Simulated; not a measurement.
**TaSi (quartet): B2PLYP, RPA-PBE over vertical spin and charge gaps, def2-TZVPP**

How well do these functionals follow the top wave-function level for TaSi (quartet) over vertical spin and charge gaps?

Method: def2-TZVPP, all electrons in the functionals, frozen cores in the correlation of double hybrids and RPA; program: unnamed code, Gaussian basis.

The runs, in order: B2PLYP, RPA-PBE, at charge 0, quartet; charge 0, doublet; charge 0, sextet; charge 1, triplet; charge 1, quintet.

11 further runs of the same task are left out: 8 for a known fault of the program, 3 set aside as unsound or not needed.

**1. The system**

The geometry is a PBE0/def2-TZVP stationary point (not a proven minimum). No spin-orbit coupling is included. Elements past krypton take def2 core potentials.

2 atoms, charge 0, spin multiplicity 4.

Atoms are counted from 1 here; the program's logs count them from 0.

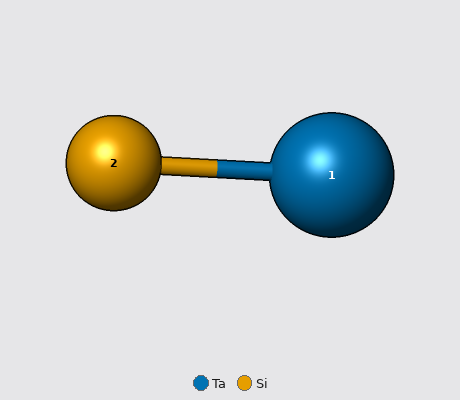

The geometry (tantalum blue, silicon amber); atoms are numbered from 1 in the order of the file.

No dispersion term is added.

The geometry shown and the zero of energy belong to the point charge 0, quartet. The yardstick, UCCSD(T), and other wave-function levels (R restricted, U unrestricted, valence and pair active spaces) come from earlier runs.

**2. B2PLYP, charge 0, quartet**

Contents of in.yaml:

```yaml
crystal:
  periodic: [false, false, false]
  atoms:
    - {symbol: Ta, position_ang: [0.000000, 0.000000, 0.000000]}
    - {symbol: Si, position_ang: [0.000000, 0.000000, 2.341200]}
basis:
  gaussian: {orbitals: def2-TZVPP}
magnetization: {spin_polarized: true, initial_magnetization: 3}
hamiltonian: {xc: {name: B2PLYP}}
correlation: {electrons: outside_noble_gas}
```

Run with:

```bash
dft run in.yaml --threads 2 --pin off --events-out ev --progress --plain --max-ram 24576MiB --backend cuda --devices 0, --max-vram 18GiB
```

Standard output:

```text
Functional definition: B2PLYP
  name "B2PLYP"
  cite "Grimme, J. Chem. Phys. 124, 034108 (2006) doi:10.1063/1.2148954"
  cite "Becke, Phys. Rev. A 38, 3098 (1988) doi:10.1103/PhysRevA.38.3098"
  cite "Lee, Yang & Parr, Phys. Rev. B 37, 785 (1988) doi:10.1103/PhysRevB.37.785"
  parameter a = 0.53
  parameter c = 0.27
  exchange = (1 - a)*b88_x + a*exact_x
  correlation = (1 - c)*lyp_c + c*(mp2_os + mp2_ss)
609 factors; integrals over basis functions are off by at most 7.4e-4 eV
mean field evaluation 1: about -9411.3940 eV, gradient 1.6e1 eV
mean field evaluation 2: about -9411.5457 eV, gradient 1.6e1 eV
mean field evaluation 4: about -9413.0636 eV, gradient 4.9e0 eV
mean field evaluation 8: about -9413.2535 eV, gradient 5.3e-1 eV
mean field evaluation 16: about -9413.3452 eV, gradient 2.6e-1 eV
mean field evaluation 32: about -9413.3536 eV, gradient 1.5e-2 eV
mean field evaluation 64: about -9411.2175 eV, gradient 7.2e0 eV
mean field evaluation 96: about -9407.3399 eV, gradient 1.0e1 eV
mean field evaluation 128: about -9413.3746 eV, gradient 1.4e-1 eV
mean field -9413.37585913 eV, -345.9351822076 hartree, gradient 2.3e-6 eV, S^2 4.061178; 9 other end points of the search recorded, 0 dependent functions left out
9 core orbitals not correlated: weight in the atoms' cores, before any rotation towards them, 0.999 or more for the frozen orbitals, at most 0.001 for the correlated occupied ones
reference -9413.37596671 eV, -345.9351861613 hartree; 6, 3 occupied and 83, 86 virtual orbitals, 609 factors
second order -7.56860895 eV of doubles, -0.00000000 eV of singles
Total energy: -9415.41949113 eV, -346.0102842985 hartree
```

It took 9 s on 1 × H100 (card shared with other runs) with 2 threads of AMD EPYC 7R13, shared host; peak host memory 0.79 GiB.

From the report: ⟨S²⟩ of the determinant 4.061 (pure quartet: 3.75).

**3. B2PLYP, charge 0, doublet**

Edit in.yaml of step 2 so:

```diff
@@ -7,3 +7,3 @@
   gaussian: {orbitals: def2-TZVPP}
-magnetization: {spin_polarized: true, initial_magnetization: 3}
+magnetization: {spin_polarized: true, initial_magnetization: 1}
 hamiltonian: {xc: {name: B2PLYP}}
```

Same command.

Standard output:

```text
Functional definition: B2PLYP
  name "B2PLYP"
  cite "Grimme, J. Chem. Phys. 124, 034108 (2006) doi:10.1063/1.2148954"
  cite "Becke, Phys. Rev. A 38, 3098 (1988) doi:10.1103/PhysRevA.38.3098"
  cite "Lee, Yang & Parr, Phys. Rev. B 37, 785 (1988) doi:10.1103/PhysRevB.37.785"
  parameter a = 0.53
  parameter c = 0.27
  exchange = (1 - a)*b88_x + a*exact_x
  correlation = (1 - c)*lyp_c + c*(mp2_os + mp2_ss)
609 factors; integrals over basis functions are off by at most 7.4e-4 eV
mean field evaluation 1: about -9407.6257 eV, gradient 2.7e1 eV
mean field evaluation 2: about -9407.7995 eV, gradient 2.7e1 eV
mean field evaluation 4: about -9412.6813 eV, gradient 3.7e0 eV
mean field evaluation 8: about -9412.7768 eV, gradient 6.5e-1 eV
mean field evaluation 16: about -9412.8016 eV, gradient 5.6e-2 eV
mean field evaluation 32: about -9413.0236 eV, gradient 7.7e-1 eV
mean field evaluation 64: about -9384.1209 eV, gradient 7.4e2 eV
mean field evaluation 96: about -9413.1211 eV, gradient 1.4e-1 eV
mean field evaluation 128: about -9412.7352 eV, gradient 1.8e0 eV
mean field evaluation 160: about -9412.9567 eV, gradient 8.2e-2 eV
mean field evaluation 192: about -9413.0538 eV, gradient 7.5e-4 eV
mean field evaluation 224: about -9412.8087 eV, gradient 2.1e0 eV
mean field evaluation 256: about -9413.0625 eV, gradient 2.1e-4 eV
mean field evaluation 288: about -9412.9294 eV, gradient 3.6e-2 eV
mean field evaluation 320: about -9412.4125 eV, gradient 4.5e0 eV
mean field evaluation 352: about -9410.5848 eV, gradient 5.3e0 eV
mean field evaluation 384: about -9412.6677 eV, gradient 3.9e0 eV
mean field evaluation 416: about -9413.1764 eV, gradient 4.4e-2 eV
mean field evaluation 448: about -9412.9738 eV, gradient 2.6e-1 eV
mean field evaluation 480: about -9411.8445 eV, gradient 5.8e-1 eV
mean field evaluation 512: about -9413.0661 eV, gradient 2.3e-2 eV
mean field evaluation 544: about -9413.1548 eV, gradient 1.5e-1 eV
mean field evaluation 576: about -9412.0041 eV, gradient 3.9e0 eV
mean field evaluation 608: about -9413.0533 eV, gradient 3.7e-2 eV
mean field evaluation 640: about -9411.3753 eV, gradient 1.6e1 eV
mean field evaluation 672: about -9411.9590 eV, gradient 9.7e-1 eV
mean field evaluation 704: about -9412.0278 eV, gradient 2.3e-1 eV
mean field evaluation 736: about -9413.1759 eV, gradient 2.3e-1 eV
mean field -9413.17654952 eV, -345.9278577146 hartree, gradient 3.6e-6 eV, S^2 2.212656; 30 other end points of the search recorded, 0 dependent functions left out
9 core orbitals not correlated: weight in the atoms' cores, before any rotation towards them, 0.999 or more for the frozen orbitals, at most 0.001 for the correlated occupied ones
reference -9413.17665675 eV, -345.9278616554 hartree; 5, 4 occupied and 84, 85 virtual orbitals, 609 factors
second order -7.20701066 eV of doubles, -0.00000000 eV of singles
Total energy: -9415.12254963 eV, -345.9993718997 hartree
```

It took 40 s on 1 × H100 (card shared with other runs) with 2 threads of AMD EPYC 7R13, shared host; peak host memory 0.79 GiB.

From the report: ⟨S²⟩ of the determinant 2.213 (pure doublet: 0.75). The determinant is far from a pure spin state, so its energy mixes those of several spin states (harmless only where they are near-degenerate, as at dissociation).

From charge 0, quartet: +6.8 kcal/mol.

**4. B2PLYP, charge 0, sextet**

Edit in.yaml of step 3 so:

```diff
@@ -7,3 +7,3 @@
   gaussian: {orbitals: def2-TZVPP}
-magnetization: {spin_polarized: true, initial_magnetization: 1}
+magnetization: {spin_polarized: true, initial_magnetization: 5}
 hamiltonian: {xc: {name: B2PLYP}}
```

Launched as before.

Standard output:

```text
Functional definition: B2PLYP
  name "B2PLYP"
  cite "Grimme, J. Chem. Phys. 124, 034108 (2006) doi:10.1063/1.2148954"
  cite "Becke, Phys. Rev. A 38, 3098 (1988) doi:10.1103/PhysRevA.38.3098"
  cite "Lee, Yang & Parr, Phys. Rev. B 37, 785 (1988) doi:10.1103/PhysRevB.37.785"
  parameter a = 0.53
  parameter c = 0.27
  exchange = (1 - a)*b88_x + a*exact_x
  correlation = (1 - c)*lyp_c + c*(mp2_os + mp2_ss)
609 factors; integrals over basis functions are off by at most 7.4e-4 eV
mean field evaluation 1: about -9412.4204 eV, gradient 1.1e1 eV
mean field evaluation 2: about -9412.5693 eV, gradient 1.1e1 eV
mean field evaluation 4: about -9413.2328 eV, gradient 1.6e0 eV
mean field evaluation 8: about -9413.2841 eV, gradient 1.7e-1 eV
mean field evaluation 16: about -9413.2865 eV, gradient 3.5e-3 eV
mean field evaluation 32: about -9413.1879 eV, gradient 7.2e-1 eV
mean field evaluation 64: about -9413.1770 eV, gradient 1.1e0 eV
mean field -9413.28646835 eV, -345.9318971572 hartree, gradient 5.2e-6 eV, S^2 8.765343; 6 other end points of the search recorded, 0 dependent functions left out
9 core orbitals not correlated: weight in the atoms' cores, before any rotation towards them, 0.999 or more for the frozen orbitals, at most 0.001 for the correlated occupied ones
reference -9413.28657754 eV, -345.9319011697 hartree; 7, 2 occupied and 82, 87 virtual orbitals, 609 factors
second order -6.46017916 eV of doubles, -0.00000000 eV of singles
Total energy: -9415.03082591 eV, -345.9960011151 hartree
```

Wall time 3.7 s (1 × H100 (card shared with other runs) with 2 threads of AMD EPYC 7R13, shared host); peak host memory 0.8 GiB.

From the report: ⟨S²⟩ of the determinant 8.765 (pure sextet: 8.75).

From charge 0, quartet: +9.0 kcal/mol.

**5. B2PLYP, charge 1, triplet**

Edit in.yaml of step 4 so:

```diff
@@ -7,3 +7,4 @@
   gaussian: {orbitals: def2-TZVPP}
-magnetization: {spin_polarized: true, initial_magnetization: 5}
+total_charge: 1
+magnetization: {spin_polarized: true, initial_magnetization: 2}
 hamiltonian: {xc: {name: B2PLYP}}
```

Same command.

Standard output:

```text
Functional definition: B2PLYP
  name "B2PLYP"
  cite "Grimme, J. Chem. Phys. 124, 034108 (2006) doi:10.1063/1.2148954"
  cite "Becke, Phys. Rev. A 38, 3098 (1988) doi:10.1103/PhysRevA.38.3098"
  cite "Lee, Yang & Parr, Phys. Rev. B 37, 785 (1988) doi:10.1103/PhysRevB.37.785"
  parameter a = 0.53
  parameter c = 0.27
  exchange = (1 - a)*b88_x + a*exact_x
  correlation = (1 - c)*lyp_c + c*(mp2_os + mp2_ss)
609 factors; integrals over basis functions are off by at most 7.4e-4 eV
mean field evaluation 1: about -9402.1540 eV, gradient 2.5e1 eV
mean field evaluation 2: about -9402.3593 eV, gradient 2.5e1 eV
mean field evaluation 4: about -9405.6459 eV, gradient 7.0e0 eV
mean field evaluation 8: about -9406.0526 eV, gradient 7.7e-1 eV
mean field evaluation 16: about -9406.2626 eV, gradient 4.4e-1 eV
mean field evaluation 32: about -9406.4507 eV, gradient 9.7e-2 eV
mean field evaluation 64: about -9327.1457 eV, gradient 5.3e2 eV
mean field evaluation 96: about -9406.3195 eV, gradient 7.1e-2 eV
mean field evaluation 128: about -9406.3225 eV, gradient 2.7e-2 eV
mean field evaluation 160: about -9406.4387 eV, gradient 1.8e-5 eV
mean field evaluation 192: about -9405.7731 eV, gradient 1.6e0 eV
mean field evaluation 224: about -9406.4507 eV, gradient 9.6e-2 eV
mean field evaluation 256: about -9406.4542 eV, gradient 4.1e-1 eV
mean field evaluation 288: about -9406.2583 eV, gradient 5.5e-1 eV
mean field evaluation 320: about -9406.1043 eV, gradient 5.7e-1 eV
mean field evaluation 352: about -9406.3042 eV, gradient 1.1e-3 eV
mean field evaluation 384: about -9406.4253 eV, gradient 6.6e-1 eV
mean field evaluation 416: about -9405.8483 eV, gradient 7.6e0 eV
mean field evaluation 448: about -9406.3470 eV, gradient 8.1e-1 eV
mean field evaluation 480: about -9406.4124 eV, gradient 2.6e-3 eV
mean field evaluation 512: about -9406.4553 eV, gradient 4.6e-2 eV
mean field evaluation 544: about -9404.8158 eV, gradient 1.8e1 eV
mean field evaluation 576: about -9405.6612 eV, gradient 1.5e0 eV
mean field evaluation 608: about -9406.4360 eV, gradient 1.3e-1 eV
mean field -9406.45585237 eV, -345.6808766498 hartree, gradient 2.9e-8 eV, S^2 2.931502; 26 other end points of the search recorded, 0 dependent functions left out
9 core orbitals not correlated: weight in the atoms' cores, before any rotation towards them, 0.999 or more for the frozen orbitals, at most 0.001 for the correlated occupied ones
reference -9406.45596800 eV, -345.6808808991 hartree; 5, 3 occupied and 84, 86 virtual orbitals, 609 factors
second order -6.14102872 eV of doubles, -0.00000000 eV of singles
Total energy: -9408.11404575 eV, -345.7418141327 hartree
```

Wall time 90 s (1 × H100 (card shared with other runs) with 2 threads of AMD EPYC 7R13, shared host); peak host memory 0.79 GiB.

From the report: ⟨S²⟩ of the determinant 2.932 (pure triplet: 2.00). The determinant is far from a pure spin state, so its energy mixes those of several spin states (harmless only where they are near-degenerate, as at dissociation).

From charge 0, quartet: +168.5 kcal/mol.

**6. B2PLYP, charge 1, quintet**

Edit in.yaml of step 5 so:

```diff
@@ -8,3 +8,3 @@
 total_charge: 1
-magnetization: {spin_polarized: true, initial_magnetization: 2}
+magnetization: {spin_polarized: true, initial_magnetization: 4}
 hamiltonian: {xc: {name: B2PLYP}}
```

Launched as before.

Standard output:

```text
Functional definition: B2PLYP
  name "B2PLYP"
  cite "Grimme, J. Chem. Phys. 124, 034108 (2006) doi:10.1063/1.2148954"
  cite "Becke, Phys. Rev. A 38, 3098 (1988) doi:10.1103/PhysRevA.38.3098"
  cite "Lee, Yang & Parr, Phys. Rev. B 37, 785 (1988) doi:10.1103/PhysRevB.37.785"
  parameter a = 0.53
  parameter c = 0.27
  exchange = (1 - a)*b88_x + a*exact_x
  correlation = (1 - c)*lyp_c + c*(mp2_os + mp2_ss)
609 factors; integrals over basis functions are off by at most 7.4e-4 eV
mean field evaluation 1: about -9403.9747 eV, gradient 2.1e1 eV
mean field evaluation 2: about -9404.1784 eV, gradient 2.1e1 eV
mean field evaluation 4: about -9406.1244 eV, gradient 5.3e0 eV
mean field evaluation 8: about -9406.3569 eV, gradient 6.1e-1 eV
mean field evaluation 16: about -9406.5356 eV, gradient 1.7e-1 eV
mean field evaluation 32: about -9406.9037 eV, gradient 4.4e-6 eV
mean field evaluation 64: about -9406.5498 eV, gradient 8.4e-1 eV
mean field evaluation 96: about -9406.8186 eV, gradient 5.3e-1 eV
mean field -9406.90372218 eV, -345.6973355618 hartree, gradient 7.0e-6 eV, S^2 6.010185; 9 other end points of the search recorded, 0 dependent functions left out
9 core orbitals not correlated: weight in the atoms' cores, before any rotation towards them, 0.999 or more for the frozen orbitals, at most 0.001 for the correlated occupied ones
reference -9406.90383884 eV, -345.6973398490 hartree; 6, 2 occupied and 83, 87 virtual orbitals, 609 factors
second order -5.77975865 eV of doubles, -0.00000000 eV of singles
Total energy: -9408.46437368 eV, -345.7546884464 hartree
```

It took 12 s on 1 × H100 (card shared with other runs) with 2 threads of AMD EPYC 7R13, shared host; peak host memory 0.79 GiB.

From the report: ⟨S²⟩ of the determinant 6.010 (pure quintet: 6.00).

From charge 0, quartet: +160.4 kcal/mol.

**7. RPA-PBE, charge 0, quartet**

Contents of in.yaml:

```yaml
crystal:
  periodic: [false, false, false]
  atoms:
    - {symbol: Ta, position_ang: [0.000000, 0.000000, 0.000000]}
    - {symbol: Si, position_ang: [0.000000, 0.000000, 2.341200]}
basis:
  gaussian: {orbitals: def2-TZVPP}
magnetization: {spin_polarized: true, initial_magnetization: 3}
hamiltonian: {xc: {name: PBE}}
correlation: {method: rpa, electrons: outside_noble_gas}
```

Launched as before.

Standard output:

```text
Functional definition: PBE
  name "PBE"
  cite "Perdew, Burke & Ernzerhof, Phys. Rev. Lett. 77, 3865 (1996) doi:10.1103/PhysRevLett.77.3865"
  parent pbe
  parameter kappa = 0.804
  parameter beta = 0.06672455060314922
  exchange = pbe_x(kappa = kappa, mu = beta*pi^2/3)
  correlation = pbe_c(beta = beta)
609 factors; integrals over basis functions are off by at most 7.4e-4 eV
mean field evaluation 1: about -9417.4479 eV, gradient 2.2e1 eV
mean field evaluation 2: about -9417.4339 eV, gradient 2.2e1 eV
mean field evaluation 4: about -9408.9839 eV, gradient 3.6e1 eV
mean field evaluation 8: about -9420.7907 eV, gradient 1.9e-1 eV
mean field evaluation 16: about -9420.7879 eV, gradient 1.8e-3 eV
mean field evaluation 32: about -9417.4479 eV, gradient 2.2e1 eV
mean field evaluation 64: about -9420.7879 eV, gradient 1.8e-6 eV
mean field evaluation 96: about -9420.5609 eV, gradient 4.0e0 eV
mean field evaluation 128: about -9420.2735 eV, gradient 5.8e-1 eV
mean field evaluation 160: about -9420.0893 eV, gradient 9.3e-1 eV
mean field -9420.82031979 eV, -346.2087610908 hartree, gradient 1.6e-6 eV, S^2 3.793117; 10 other end points of the search recorded, 0 dependent functions left out
9 core orbitals not correlated: weight in the atoms' cores, before any rotation towards them, 1.000 or more for the frozen orbitals, at most 0.000 for the correlated occupied ones
reference -9391.38733016 eV, -345.1271186724 hartree; 6, 3 occupied and 83, 86 virtual orbitals, 609 factors
Total energy: -9402.31120363 eV, -345.5285636178 hartree
```

Run time: 32 s. Hardware: 1 × H100 (card shared with other runs) with 2 threads of AMD EPYC 7R13, shared host; peak host memory 0.87 GiB.

From the report: ⟨S²⟩ of the determinant 3.793 (pure quartet: 3.75).

**8. RPA-PBE, charge 0, doublet**

Edit in.yaml of step 7 so:

```diff
@@ -7,3 +7,3 @@
   gaussian: {orbitals: def2-TZVPP}
-magnetization: {spin_polarized: true, initial_magnetization: 3}
+magnetization: {spin_polarized: true, initial_magnetization: 1}
 hamiltonian: {xc: {name: PBE}}
```

Same command.

Standard output:

```text
Functional definition: PBE
  name "PBE"
  cite "Perdew, Burke & Ernzerhof, Phys. Rev. Lett. 77, 3865 (1996) doi:10.1103/PhysRevLett.77.3865"
  parent pbe
  parameter kappa = 0.804
  parameter beta = 0.06672455060314922
  exchange = pbe_x(kappa = kappa, mu = beta*pi^2/3)
  correlation = pbe_c(beta = beta)
609 factors; integrals over basis functions are off by at most 7.4e-4 eV
mean field evaluation 1: about -9415.0141 eV, gradient 2.9e1 eV
mean field evaluation 2: about -9414.9980 eV, gradient 2.9e1 eV
mean field evaluation 4: about -9408.8567 eV, gradient 3.9e1 eV
mean field evaluation 8: about -9420.6494 eV, gradient 7.4e-2 eV
mean field evaluation 16: about -9420.6803 eV, gradient 1.1e0 eV
mean field evaluation 32: about -9389.4268 eV, gradient 5.3e2 eV
mean field evaluation 64: about -9420.6595 eV, gradient 1.8e-4 eV
mean field evaluation 96: about -9420.6535 eV, gradient 3.6e-1 eV
mean field evaluation 128: about -9420.6595 eV, gradient 3.3e-4 eV
mean field evaluation 160: about -9420.7054 eV, gradient 6.0e-4 eV
mean field evaluation 192: about -9403.4284 eV, gradient 5.3e1 eV
mean field evaluation 224: about -9420.6708 eV, gradient 3.7e-1 eV
mean field evaluation 256: about -9420.7003 eV, gradient 1.3e-2 eV
mean field evaluation 288: about -9405.3414 eV, gradient 4.3e1 eV
mean field evaluation 320: about -9420.6743 eV, gradient 2.3e-6 eV
mean field evaluation 352: about -9420.6595 eV, gradient 3.4e-6 eV
mean field evaluation 384: about -9420.7002 eV, gradient 2.4e-2 eV
mean field evaluation 416: about -9420.6603 eV, gradient 3.2e-1 eV
mean field evaluation 448: about -9420.6586 eV, gradient 7.2e-2 eV
mean field evaluation 480: about -9420.7045 eV, gradient 1.4e-1 eV
mean field evaluation 512: about -9420.0962 eV, gradient 6.6e0 eV
mean field evaluation 544: about -9420.5301 eV, gradient 3.1e0 eV
mean field evaluation 576: about -9420.6652 eV, gradient 4.4e-1 eV
mean field evaluation 608: about -9419.9427 eV, gradient 2.1e0 eV
mean field evaluation 640: about -9420.5720 eV, gradient 2.2e0 eV
mean field evaluation 672: about -9420.7042 eV, gradient 4.6e-2 eV
mean field evaluation 704: about -9404.2986 eV, gradient 3.6e1 eV
mean field evaluation 736: about -9420.7054 eV, gradient 4.2e-6 eV
mean field -9420.70543732 eV, -346.2045392379 hartree, gradient 4.2e-6 eV, S^2 1.380388; 33 other end points of the search recorded, 0 dependent functions left out
9 core orbitals not correlated: weight in the atoms' cores, before any rotation towards them, 1.000 or more for the frozen orbitals, at most 0.000 for the correlated occupied ones
reference -9390.39777403 eV, -345.0907531552 hartree; 5, 4 occupied and 84, 85 virtual orbitals, 609 factors
Total energy: -9402.32555425 eV, -345.5290909935 hartree
```

It took 2.4 min on 1 × H100 (card shared with other runs) with 2 threads of AMD EPYC 7R13, shared host; peak host memory 0.88 GiB.

From the report: ⟨S²⟩ of the determinant 1.380 (pure doublet: 0.75). The determinant is far from a pure spin state, so its energy mixes those of several spin states (harmless only where they are near-degenerate, as at dissociation).

From charge 0, quartet: -0.3 kcal/mol.

**9. RPA-PBE, charge 0, sextet**

Edit in.yaml of step 8 so:

```diff
@@ -7,3 +7,3 @@
   gaussian: {orbitals: def2-TZVPP}
-magnetization: {spin_polarized: true, initial_magnetization: 1}
+magnetization: {spin_polarized: true, initial_magnetization: 5}
 hamiltonian: {xc: {name: PBE}}
```

Launched as before.

Standard output:

```text
Functional definition: PBE
  name "PBE"
  cite "Perdew, Burke & Ernzerhof, Phys. Rev. Lett. 77, 3865 (1996) doi:10.1103/PhysRevLett.77.3865"
  parent pbe
  parameter kappa = 0.804
  parameter beta = 0.06672455060314922
  exchange = pbe_x(kappa = kappa, mu = beta*pi^2/3)
  correlation = pbe_c(beta = beta)
609 factors; integrals over basis functions are off by at most 7.4e-4 eV
mean field evaluation 1: about -9417.7013 eV, gradient 2.1e1 eV
mean field evaluation 2: about -9417.6904 eV, gradient 2.1e1 eV
mean field evaluation 4: about -9418.1994 eV, gradient 1.7e1 eV
mean field evaluation 8: about -9420.5451 eV, gradient 2.5e-1 eV
mean field evaluation 16: about -9420.5458 eV, gradient 4.4e-4 eV
mean field evaluation 32: about -9420.5449 eV, gradient 1.5e-1 eV
mean field evaluation 64: about -9419.9154 eV, gradient 5.8e-1 eV
mean field evaluation 96: about -9414.5422 eV, gradient 1.6e1 eV
mean field evaluation 128: about -9419.5047 eV, gradient 5.9e-1 eV
mean field evaluation 160: about -9419.1811 eV, gradient 8.6e-2 eV
mean field -9420.54576426 eV, -346.1986713613 hartree, gradient 5.9e-6 eV, S^2 8.757815; 12 other end points of the search recorded, 0 dependent functions left out
9 core orbitals not correlated: weight in the atoms' cores, before any rotation towards them, 0.999 or more for the frozen orbitals, at most 0.000 for the correlated occupied ones
reference -9392.08549285 eV, -345.1527756779 hartree; 7, 2 occupied and 82, 87 virtual orbitals, 609 factors
Total energy: -9401.94751581 eV, -345.5151983371 hartree
```

Wall time 13 s (1 × H100 (card shared with other runs) with 2 threads of AMD EPYC 7R13, shared host); peak host memory 0.87 GiB.

From the report: ⟨S²⟩ of the determinant 8.758 (pure sextet: 8.75).

From charge 0, quartet: +8.4 kcal/mol.

(Part 1 of 2 ends here.)
